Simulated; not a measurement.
# Formation energy and levels of the substitutional impurity Ge_Si in SiC (P6_3mc)

Charge states of Ge_Si in SiC (P6_3mc), set against the band edges. Model: a cell of 108 host atoms with 1 Si taken out and 1 Ge put in.

Main program and level: unnamed code; place-levels on r2SCAN runs: charge-transition levels and formation energies with image-charge correction and potential alignment at the atomic sites; PAW set soft_1.

Experimental background.

“Charge spill-out and work function of few-layer graphene on SiC(0001)” (2018, arxiv:1806.04908) quotes from earlier work for SiC, 6H (bulk crystal, literature): band gap (indirect gap, experimental literature value) 3.03 eV [Literature value cited in passing in the theory part; temperature and measurement method …].

## (1) The starting structure

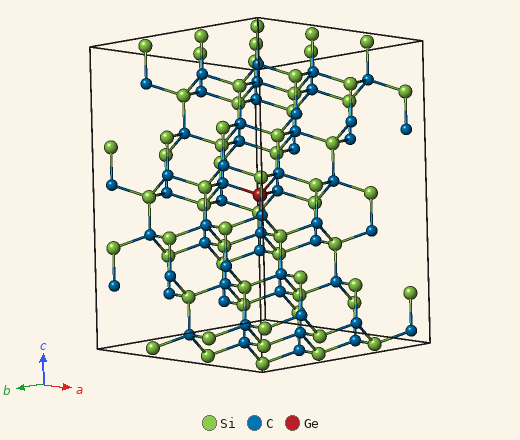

The cell as given, from a free direction (silicon green, carbon blue, germanium red). Some periodic images of atoms are drawn too.

The cell holds 108 atoms: 53 Si, 54 C and 1 Ge. Cell: a = 9.236 Å, b = 9.236 Å, c = 15.108 Å, α = 90.0°, β = 90.0°, γ = 120.0°. It derives from SiC (space group P6_3mc). Nearest the centre at fractional (0.667, 0.667, 0.500): Ge101 at 0.00 Å, C71 at 1.89 Å, C107 at 1.89 Å, C59 at 1.89 Å, C104 at 1.89 Å, Si77 at 3.08 Å, Si53 at 3.08 Å, Si5 at 3.08 Å.

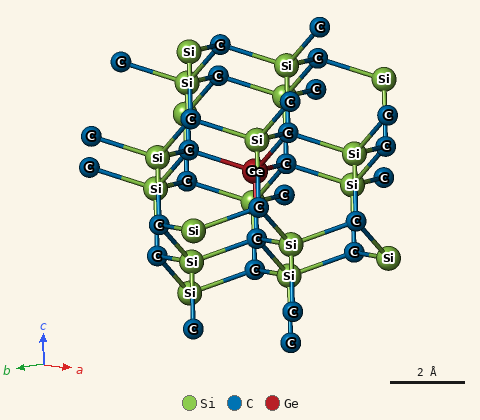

The atoms within 5 Å of the centre.

Screening for the image-charge correction: ε∞ = (7.09, 7.09, 7.35), ε0 = (10.43, 10.43, 10.95), computed on the host (DFPT, PBEsol, on the r2SCAN cell), and a cell off the functional's own equilibrium shifts the ionic part.

The cell's shortest repeat is 9.2 Å.

## (2) What was run first

A transition level is the Fermi level at which two charge states cost the same, so each charge needs its own total energy, at its own relaxed structure.

Random displacements of about 0.05 Å break the site symmetry at the start, so that the relaxation can reach a distorted minimum if there is one. Forces are taken at one point at (¼, ¼, ¼). The cell holds 1 electron more than the neutral one, with a uniform background that keeps it neutral on the whole. The electron count is odd, so at least one spin is unpaired; this run locks the moment at 1 μB.

The sampling was tested on the host first: at the k-points planned (1x1x1 shifted 0.25 0.25 0.25) its energy lies -0.041 eV an atom from the dense-mesh value, a large miss, so this sampling is coarse for the host.

One state's input; the others differ in charge, spin, start and seed, and in occupations where the table says so.

Input file qm1_M1.relax/input.yaml:

```yaml
crystal:
  lattice:
    - [9.23599493, 0.0, 0.0]
    - [-4.61799746, 7.99860624, 0.0]
    - [0.0, 0.0, 15.1078644]
  atoms:
    - { symbol: Si, position: [0.11111111, 0.22222222, 0.8329854] }
    - { symbol: Si, position: [0.22222222, 0.11111111, 0.3329854] }
[... 2 atom lines left out ...]
    - { symbol: Si, position: [0.0, 0.0, 0.49972248] }
[... 17 atom lines left out ...]
    - { symbol: C, position: [0.22222222, 0.44444444, 0.54152848] }
[... 5 atom lines left out ...]
    - { symbol: Si, position: [0.0, 0.66666667, 0.49972248] }
[... 20 atom lines left out ...]
    - { symbol: Si, position: [0.55555556, 0.44444444, 0.3329854] }
    - { symbol: Si, position: [0.55555556, 0.44444444, 0.66650102] }
[... 1 atom line left out ...]
    - { symbol: Si, position: [0.33333333, 0.33333333, 0.49972248] }
[... 5 atom lines left out ...]
    - { symbol: C, position: [0.55555556, 0.44444444, 0.54152848] }
[... 2 atom lines left out ...]
    - { symbol: Si, position: [0.55555556, 0.77777778, 0.3329854] }
    - { symbol: Si, position: [0.55555556, 0.77777778, 0.66650102] }
[... 1 atom line left out ...]
    - { symbol: Si, position: [0.33333333, 0.66666667, 0.49972248] }
[... 5 atom lines left out ...]
    - { symbol: C, position: [0.55555556, 0.77777778, 0.54152848] }
[... 5 atom lines left out ...]
    - { symbol: Si, position: [0.66666667, 0.0, 0.49972248] }
[... 5 atom lines left out ...]
    - { symbol: C, position: [0.88888889, 0.11111111, 0.54152848] }
[... 5 atom lines left out ...]
    - { symbol: Si, position: [0.66666667, 0.33333333, 0.49972248] }
[... 5 atom lines left out ...]
    - { symbol: C, position: [0.88888889, 0.44444444, 0.54152848] }
[... 2 atom lines left out ...]
    - { symbol: Si, position: [0.88888889, 0.77777778, 0.3329854] }
    - { symbol: Si, position: [0.88888889, 0.77777778, 0.66650102] }
[... 1 atom line left out ...]
    - { symbol: Ge, position: [0.66666667, 0.66666667, 0.49972248] }
[... 2 atom lines left out ...]
    - { symbol: C, position: [0.66666667, 0.66666667, 0.37436694] }
[... 2 atom lines left out ...]
    - { symbol: C, position: [0.88888889, 0.77777778, 0.54152848] }
    - { symbol: C, position: [0.77777778, 0.88888889, 0.04152848] }
  host:
    repeats: [3, 3, 1]
    atoms:
      - { symbol: Si, position: [0.33333333, 0.66666667, 0.8329854] }
      - { symbol: Si, position: [0.66666667, 0.33333333, 0.3329854] }
      # ... 10 more atoms of the perfect host
total_charge: -1
basis:
  ecutwfc: 500
  xc_grid: 2
hamiltonian:
  xc: r2scan
  pseudopotentials: { kind: paw, paw: { folder: soft_1 } }
kpoints:
  mp_grid: { grid: [1, 1, 1], shift: [0.25, 0.25, 0.25] }
magnetization:
  spin_polarized: true
  initial_magnetization: 1
  spin_locking: { lock_magnetization: hard }
scf:
  occupations: { method: fixed }
  max_iter: 60
output:
  forces: true
  charged_corrections:
    epsilon: [7.09, 7.09, 7.35]
    static_epsilon: [10.43, 10.43, 10.95]
    defect_position: [0.666667, 0.666667, 0.499722]
relax:
  f_tol: 0.02
  max_steps: 80
  random_displacement: { amplitude: 0.05, seed: 9774 }
checkpoint:
  write: "../qm1_M1.relax.run"
  compress: false
  write_wavefunctions: true
  write_every: 100000
```

Run with:

```sh
$ dft run input.yaml --threads 4 --pin off --max-ram 15073MiB --backend cpu --events-out ev --progress --plain --runs-dir out
```

Defect states can disperse in a cell of this size, so the energy is taken again at a 2×2×2 shifted mesh, on the relaxed structure.

The run of this state that the levels use, under r2SCAN:

Input file qm1_M1.point/input.yaml:

```yaml
crystal:
  checkpoint: "../qm1_M1.relax.run"
  host: checkpoint
total_charge: -1
basis:
  ecutwfc: 500
  xc_grid: 2
hamiltonian:
  xc: r2scan
  pseudopotentials: { kind: paw, paw: { folder: soft_1 } }
kpoints:
  mp_grid: { grid: [2, 2, 2], shift: [0.5, 0.5, 0.5] }
magnetization:
  spin_polarized: true
  initial_magnetization: 1
  spin_locking: { lock_magnetization: hard }
scf:
  occupations: { method: fermi_dirac, width: 0.01 }
  max_iter: 60
output:
  forces: true
  eigenvalues: true
  charged_corrections:
    epsilon: [7.09, 7.09, 7.35]
    static_epsilon: [10.43, 10.43, 10.95]
    defect_position: [0.666667, 0.666667, 0.499722]
  eigenstates: { localisation: true }
  populations: true
  efg: {}
  band_densities: [{ bands: [v1, v1] }, { bands: [c1, c1] }]
  write_density: true
  write_potential: true
  volumetric_format: npy
checkpoint:
  read: "../qm1_M1.relax.run"
  write: "../qm1_M1.point.run"
  compress: false
  write_wavefunctions: false
  write_every: 100000
```

Relaxations under r2SCAN at one point at (¼, ¼, ¼); times on 4 threads of Arm Neoverse V1, shared host:

```csv
charge,moment (μB),occupations,outcome,steps,largest displacement against the far atoms (Å),time
−1,1,fixed,converged,5,0.07,7.2 min
0,0,fixed,converged,6,0.07,3.2 min
+1,1,fixed,converged,6,0.08,7.5 min
```

Single points under r2SCAN at a 2×2×2 shifted mesh; times on 4 threads of Arm Neoverse V1, shared host:

```csv
charge,moment (μB),occupations,outcome,time
−1,1,fermi-dirac,converged,10 min
0,0,fermi-dirac,converged,3.9 min
+1,1,fermi-dirac,converged,8.3 min
```

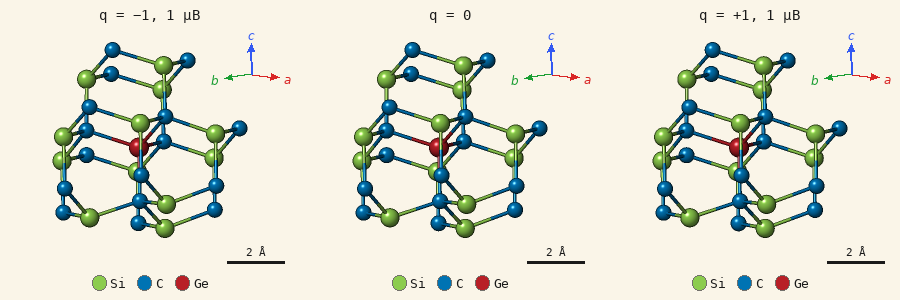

The structures near the centre after relaxation with r2SCAN, by charge.

Distances (Å) from Ge101 to the nearest atoms after relaxation with r2SCAN:

```csv
charge,moment (μB),1.,2.,3.,4.,5.,6.
−1,1,C 1.95,C 1.96,C 1.96,C 1.96,Si 3.09,Si 3.09
0,0,C 1.95,C 1.95,C 1.95,C 1.96,Si 3.09,Si 3.09
+1,1,C 1.95,C 1.95,C 1.95,C 1.96,Si 3.09,Si 3.09
```

## (3) Placing the levels, r2SCAN

A charged cell interacts with its images and the background, and its potential has another zero than the host's. place-levels removes the first by a point-charge model, screened by the static dielectric constant since the ions have relaxed around the charge, and the second by comparing potentials at atoms far from the defect.

The host is a run of the defect-free crystal in the same cutoffs, grids and k-points, so that basis and sampling errors cancel in part in the differences. The host is run in a cell of 12 atoms on a matching mesh. Its band edges are searched through the zone by a band path, so the gap is smaller than, or equal to, that on the mesh. Chemical potentials are energies per atom of Si (diamond) and Ge (diamond), run with the same functional and cutoff.

Input file levels.point.yaml:

```yaml
host:
  run: host.point.run
states: [qm1_M1.point.run, q0.point.run, qp1_M1.point.run]
geometry_from:
  qm1_M1.point.run: qm1_M1.relax.run
  q0.point.run: q0.relax.run
  qp1_M1.point.run: qp1_M1.relax.run
  host.point.run: host.relax.run
chemical_potentials:
  Si:
    energy: -639.06578
    dataset: <sha256 of the dataset>
  Ge:
    energy: -4302.915218
    dataset: "<sha256 of the dataset>"
epsilon: [7.09, 7.09, 7.35]
static_epsilon: [10.43, 10.43, 10.95]
vertical:
  - { from: qm1_M1.point.run, to: qm1_M1.point_neutral.run }
  - { from: qp1_M1.point.run, to: qp1_M1.point_neutral.run }
```

Run with:

```sh
$ dft place-levels levels.point.yaml -- --threads 4 --pin off --max-ram 15073MiB
```

Numbers of over 12 decimals in the logs are rounded to 6 here.

Log:

```text
[... repeated set-up lines and file paths are left out, and long positions are rounded to six places ...]
(+1/0) 0.000 eV above the valence edge (-0.233 eV without the band-filling correction), 2.368 eV under the conduction edge
(0/-1) 2.399 eV above the valence edge (+2.782 eV without the band-filling correction), in the conduction band
formation energy of charge +1: +1.395 eV with the Fermi level at the valence edge
formation energy of charge 0: +1.395 eV with the Fermi level at the valence edge
formation energy of charge -1: +3.794 eV with the Fermi level at the valence edge
vertical -1 to 0: no energy, since no alignment is typed
  the change from vertical[0].from (qm1_M1.point.run) to vertical[0].to (qm1_M1.point_neutral.run): by its potential at epsilon [7.09, 7.09, 7.35] it is spread over the cell along a vector, with an rms radius of about 8.1 Å (3.9 3.9 6.0 Å across the planes of [...]
vertical +1 to 0: no energy, since no alignment is typed
  the change from vertical[1].from (qp1_M1.point.run) to vertical[1].to (qp1_M1.point_neutral.run): by its potential at epsilon [7.09, 7.09, 7.35] it stands at 0.547 0.787 0.548, with an rms radius of about 8.0 Å (3.7 3.7 6.1 Å across the planes of the cell's [...]
  edges by r2scan, gap 2.368 eV; the host is sampled to repeats of 18.47 Å
  the defect's cells are sampled to repeats of 18.47 Å, like sampling
  charge +1: -51803.5882 eV with its correction of +0.138 eV, at epsilon [10.43, 10.43, 10.95], aligned at sites: -0.0290 eV, mean over 73 atomic sites at or beyond 4.62 Å from the host's site at [0.6663, 0.6671, 0.4997] by the defect at [0.6667, 0.6667, [...]
  states[2] (qp1_M1.point.run): levels filled in part (TS 0.004 eV): its energy is of no whole electron's
  charge 0: +0.000 eV for its dipole among its images, +0.000 omitted
  charge -1: -51782.1711 eV with its correction of +0.030 eV, at epsilon [10.43, 10.43, 10.95], aligned at sites: +0.1370 eV, mean over 73 atomic sites at or beyond 4.62 Å from the host's site at [0.6663, 0.6671, 0.4997] by the defect at [0.6667, 0.6667, [...]
  states[0] (qm1_M1.point.run): levels filled in part (TS 0.004 eV): its energy is of no whole electron's
  of states[2] (qp1_M1.point.run): it parts from the run at its places by a charge that spreads by about 3.7 Å along one vector (1.4 Å or more is wide), by its potential at epsilon [7.09, 7.09, 7.35], taken for that of held ions (one typed too small widens [...]
  of states[0] (qm1_M1.point.run): it parts from the run at its places by a charge that spreads by about 3.9 Å along one vector (1.4 Å or more is wide), by its potential at epsilon [7.09, 7.09, 7.35], taken for that of held ions (one typed too small widens [...]
  vertical[0].from (qm1_M1.point.run): levels filled in part (TS 0.004 eV): its energy is of no whole electron's
  of vertical[0].from (qm1_M1.point.run): its sublattices stand up to 0.0112 Å off the host's, which by the two runs' forces adds about +0.02 eV to its energy against the host's, and moves the band edges: relax the crystal first, and build the cells on it; [...]
  vertical[1].from (qp1_M1.point.run): levels filled in part (TS 0.004 eV): its energy is of no whole electron's
  of vertical[1].from (qp1_M1.point.run): its moments are held at its close (magnetization.spin_locking), by a field of 0.059 eV a Bohr magneton, and its energy and levels are of the state that this holds: a run that lets them go can end lower; [...]
```

It took 0.47 s on 4 threads of Arm Neoverse V1, shared host.

Levels between the charges placed, in eV above the valence top:

```csv
,gap (eV),(+1/0),(0/−1)
r2SCAN,2.37,0.00,2.40
```

Corrections by state:

```csv
charge,moment (μB),image terms and alignment (eV),band filling (eV),ε used,"over the lowest of its charge, as the program ranks them, band filling apart (eV)"
+1,1.0,0.138,-0.233,"principal values (10.43, 10.43, 10.95)",0.000
0,0.0,0.000,-,-,0.000
−1,1.0,0.030,-0.383,"principal values (10.43, 10.43, 10.95)",0.000
```

The charged structures listed were also run neutral, and place-levels reads from each pair, by the potential or the spins, how wide the charge is by which they differ; that can be the carrier of either run.

```csv
charge,rms radius (Å),spread where it is widest against the cell (Å),wide from (Å),reading
+1,8.0,3.67,1.39,wide
−1,8.1,3.86,1.39,wide
```

The neutral runs of these pairs need not share the spin of the lowest neutral state, and very wide values only mean spread over the cell.

From the program's caveats on the states, each cut to its opening words:

- charge +1 (1 μB): it parts from the run at its places by a charge that spreads by about 3.7 Å along one vector (1.4 Å or more is wide), by its potential at epsilon [7.09, 7.09, [...]
- charge +1 (1 μB): a band-filling correction moves a carrier to the host's band edge, which changes its energy by -0.233 eV
- charge +1 (1 μB): its alignment with the host at atomic sites is doubtful: the mean over the far sites moves by +0.0891 eV from their farther parts to their nearer, more than [...]
- charge +1 (1 μB): its moments are held at its close (magnetization.spin_locking), by a field of 0.059 eV a Bohr magneton, and its energy and levels are of the state that this [...]
- charge +1 (1 μB), −1 (1 μB): flagged: stability check not made
- charge −1 (1 μB): it parts from the run at its places by a charge that spreads by about 3.9 Å along one vector (1.4 Å or more is wide), by its potential at epsilon [7.09, 7.09, [...]
- charge −1 (1 μB): a band-filling correction moves a carrier to the host's band edge, which changes its energy by -0.383 eV
- charge −1 (1 μB): its alignment with the host at atomic sites is doubtful: the mean over the far sites moves by -0.0856 eV from their farther parts to their nearer, more than [...]
- charge −1 (1 μB): the host's ions (past the first shell or, of a walk that freed a part, those that it held) aren't shown at rest: they stand up to 0.025 Å off their sites, 0.62 [...]
- charge −1 (1 μB): its sublattices stand up to 0.0112 Å off the host's, which by the two runs' forces adds about +0.02 eV to its energy against the host's, and moves the band [...]
- charge −1 (1 μB): its moments are held at its close (magnetization.spin_locking), by a field of 0.045 eV a Bohr magneton, and its energy and levels are of the state that this [...]

The host's formation energy from the elements is -0.356 eV per atom; it sets how far the chemical potentials can move.

Formation energies (eV), C-rich (Δμ(C) = 0.00 eV, Δμ(Si) = -0.71 eV, Δμ(Ge) = 0.00 eV):

```csv
charge,Fermi level at the valence top,at the conduction bottom
+1,0.68,3.05
0,0.68,0.68
−1,3.08,0.71
```

Formation energies (eV), Si-rich (Δμ(Si) = 0.00 eV, Δμ(C) = -0.71 eV, Δμ(Ge) = 0.00 eV):

```csv
charge,Fermi level at the valence top,at the conduction bottom
+1,1.39,3.76
0,1.39,1.39
−1,3.79,1.43
```

The charge transition levels (eV, zero at the valence-band top of the host):

```csv
,conduction bottom,valence top
Ge_Si,2.37,0.00
```

```csv
,level,energy (eV)
Ge_Si,(+1/0),0.00
Ge_Si,(0/−1),2.40
```

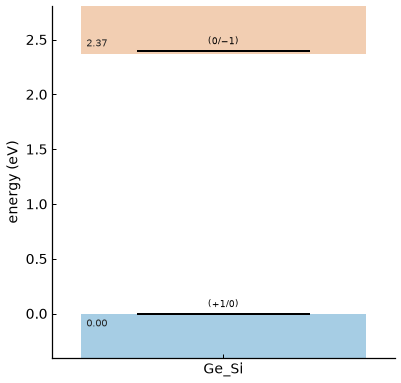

Charge transition levels. Shaded: valence and conduction bands.

## (4) Effect of the sampling

The relaxations' own energies give the levels at their sampling, for comparison.

Input file levels.relax_mesh.yaml:

```yaml
host:
  run: host.relax.run
states: [qm1_M1.relax.run, q0.relax.run, qp1_M1.relax.run]
chemical_potentials:
  Si:
    energy: -639.06578
    dataset: <sha256 of the dataset>
  Ge:
    energy: -4302.915218
    dataset: "<sha256 of the dataset>"
```

Run with:

```sh
$ dft place-levels levels.relax_mesh.yaml -- --threads 4 --pin off --max-ram 15073MiB
```

Log:

```text
(+1/0) 0.021 eV beneath the valence edge (-0.349 eV without the band-filling correction), in the valence band
[...]
formation energy of charge +1: +1.404 eV with the Fermi level at the valence edge
formation energy of charge 0: +1.383 eV with the Fermi level at the valence edge
formation energy of charge -1: +3.807 eV with the Fermi level at the valence edge
  edges by r2scan, gap 2.378 eV; the host is sampled to repeats of 16.00 Å
[... the lines on each state left out ...]
```

Wall time 0.15 s (4 threads).

Levels between neighbouring charges, in eV above the valence top:

```csv
,gap (eV),(+1/0),(0/−1)
"one point at (¼, ¼, ¼)",2.38,-0.02,2.42
a 2×2×2 shifted mesh,2.37,0.00,2.40
```

Going from one point at (¼, ¼, ¼) to a 2×2×2 shifted mesh moves formation energies against the elements by up to 0.01 eV; band-filling terms, which differ between samplings, are in these energies.

## (5) What came out

* gap of the host: 2.37 eV (r2SCAN)
* level (plus 1/0): 0.00 eV above the valence top (-0.23 eV above the valence top without the band-filling term)
* level (0/minus 1): 2.40 eV above the valence top, past the conduction bottom (2.78 eV above the valence top without the band-filling term)
* lowest of the charges placed, just above the valence top (0.02 eV): 0
* lowest of the charges placed, just below the conduction bottom (0.02 eV): 0
* lowest formation energy at mid-gap of the charges run, C-rich: 0.68 eV
* lowest formation energy at mid-gap of the charges run, Si-rich: 1.39 eV

What this shows: Of the charges placed (−1, 0 and +1), 0 is the lowest from 0.02 eV above the valence top to 0.02 eV below the conduction bottom, a gap of 2.37 eV. States placed: +1 at 1 μB; 0 at 0 μB; −1 at 1 μB. Other spin states or structures, where not listed, weren't placed. The program finds carriers beyond a band edge of the host and adds a band-filling term at charge −1 (-0.38 eV) and +1 (-0.23 eV); steps to such a charge show no bound level, and a defect level inside a band would be read the same way. Ge is taken at its element; compounds, which aren't counted here, bound the chemical potentials and would shift these formation energies. Going from one point at (¼, ¼, ¼) to a 2×2×2 shifted mesh moves formation energies against the elements by up to 0.01 eV; band-filling terms, which differ between samplings, are in these energies. The program doubts the alignment of potentials for at least one state, a sign that the cell is small. Limits: r2SCAN makes the gap too small and tends to spread out bound carriers; force components of up to 0.20 eV/Å remain in a run at the final settings.

Computed beside measured:

| quantity | measured | r2SCAN |
| --- | --- | --- |
| band gap (least gap of the host) (eV) | 3.03 | 2.37 (-0.66 eV) |

Measured values from arxiv:1806.04908 (2018).

How well it matches: The band gap is off by -0.66 eV: a clear miss. Local and semilocal functionals usually give gaps below the measured ones. Zero-point and thermal motion shift the measured gap.

[Logs are printed without paths, hosts, clocks, repeated set-up lines and the standing remarks that a program may print on its own settings, such as how far it seeks lower states.]

[Hosts, paths, dates, database ids (printed as entryN), source tags and the programs' standing remarks are cut or masked in the printed files.]

[Where a table of states has a column of steps, it counts the stored structures, which are thinned; the runs took as many ionic steps or more.]

[A defect's name tells the site on which it was built; relaxed atoms can leave that site.]

[For some hosts the program warned that the k-mesh of the response run may be too coarse for force constants and the static dielectric constant; such warnings are not shown here.]
